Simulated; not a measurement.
# FeO: exchange against distance

Wuestite (FeO) (space group Fm3̄m, No. 225); a = 4.311 Å. The couplings belong to the antiferromagnetic state, calculated with the PBE+U functional (a plane-wave cutoff of 420 eV and 10 × 10 × 5 k-points for the magnetic cell of 4 atoms), with U = 4.5 eV on Fe d; the moments are 3.43 μB on Fe, counted near the atoms alone. They come from small turns of the moments, whose directions were held while everything else could respond. Energies follow E = −Σ J(ij) e(i)·e(j) over all i ≠ j (each pair enters twice) with unit vectors e; J > 0 favours parallel moments.

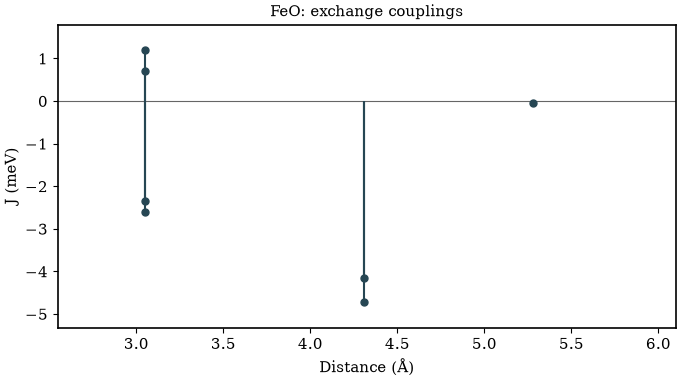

The strongest couplings join Fe–Fe pairs 4.31 Å apart (6 neighbours); they aren't all alike and run from −4.73 to −4.16 meV. That isn't the nearest pair: at 3.05 Å the coupling is between −2.59 and 1.21 meV. No pair farther apart than 4.31 Å has more than a tenth of the largest coupling (pairs were taken out to 9.6 Å). Not all pairs are satisfied: 19 % of the summed |J| works against the order that the crystal takes in this run. As a check, the couplings were set against total energies of other collinear orders: the costlier of the two lies 57.9 meV a magnetic atom above this state in self-consistent runs, and 60.3 meV by the couplings. In experiment too, the crystal is an antiferromagnet.

Wall times of the underlying runs (PBE+U, spin-polarised, FeO, cutoff 420 eV), all on 4 threads of Intel Xeon Platinum 8488C (Sapphire Rapids), shared host:

| run | atoms | k-mesh | wall time |
| --- | --- | --- | --- |
| SCF | 2 | 10×10×10 | 29 s |
| SCF | 4 | 10×5×10 | 9.3 s |
| SCF, exchange couplings and bands, from a saved state | 4 | 10×10×5 | 27 min |

Each time is that of one step. Some steps read the files of earlier runs, which need not all be listed here.
